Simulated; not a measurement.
# The crystal structure of Li₃BN₂

Li₃BN₂ (space group P2₁/c, No. 14), a = 5.105 Å, b = 7.002 Å, c = 6.704 Å and β = 113.0°. Cell and atoms were relaxed with PBEsol.

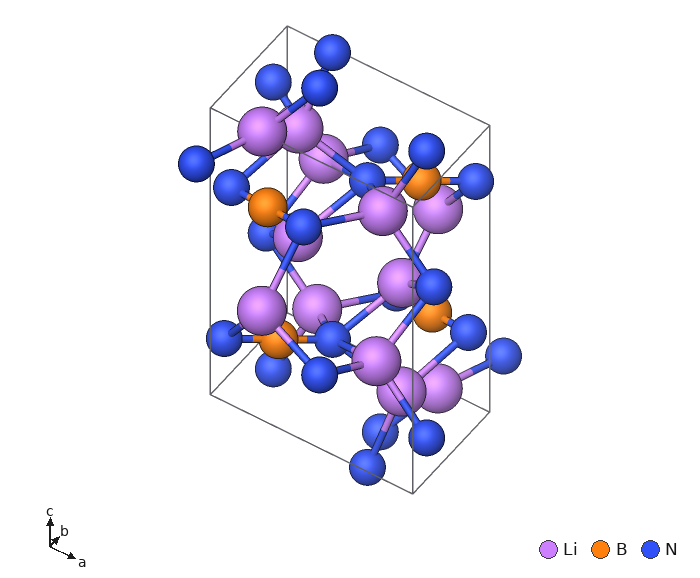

The frame is the conventional cell. Atoms beyond the cell are drawn where they complete the neighbours of those inside.

Of the 12 Li atoms in the cell, 4 have two N neighbours, 1.97–2.03 Å away. 4 have three N neighbours, one at 2.00 Å and two at 2.11–2.15 Å. The other 4 have four N neighbours, 2.07–2.16 Å away, at the corners of a distorted tetrahedron. Each B has two N neighbours, 1.34 Å away, in a straight line. The bonds link all atoms into one three-dimensional net.

The conventional cell holds 4 formula units in 220.6 Å³, which makes a density of 1.80 g/cm³. The structure is taken as given: this run doesn't tell whether it is the form that the compound takes at room conditions.

Measured cost: 3.2 min on 1 thread of Arm Neoverse V2, shared host (cell relaxation, PBEsol, Li3BN2, 24 atoms, k-mesh 6×4×5, cutoff 420 eV).
